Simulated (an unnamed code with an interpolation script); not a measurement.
# Density of states of Si₂N₂O: LDA and G₀W₀

Si₂N₂O, orthorhombic, space group Cmc2₁ (No. 36); a = 8.869 Å, b = 5.493 Å and c = 4.849 Å. LDA levels and G₀W₀ quasiparticle levels, both computed with an electronic-structure code and interpolated to a dense mesh through Wannier functions; each level is drawn as a Gaussian (σ = 0.27 eV), and only the bands next to the gap are shown, the empty ones as far up as the interpolation can be trusted.

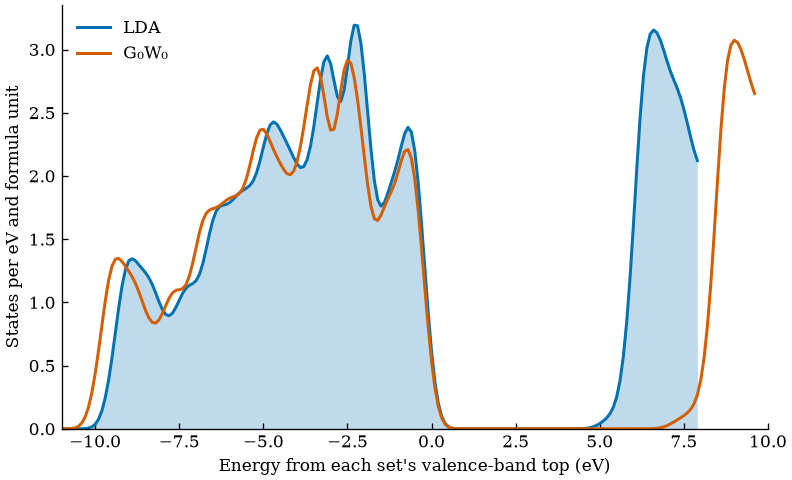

The quasiparticle correction widens the gap from 4.94 to 7.02 eV. The filled bands in the plot are 9.68 eV wide in LDA and 10.10 eV in G₀W₀. With larger bases and denser meshes the G₀W₀ gap would still shift a little. It also depends on the LDA levels that it starts from.

Wall times in the study that this comes from, which may hold more runs than are used here (LDA, Si2N2O, 10 atoms, k-mesh 4×4×4, cutoff 420 eV), all on 1 × NVIDIA H100 80GB HBM3 (shared by up to 6 runs) with 3 threads of AMD EPYC 7R13 (Zen 3), shared host:

| run | empty bands | screening cutoff | frequencies | wall time |
| --- | --- | --- | --- | --- |
| SCF and Wannier overlaps | – | – | – | 33 s |
| G0W0 | 542 | 160 eV | contour deformation | 2.7 min |
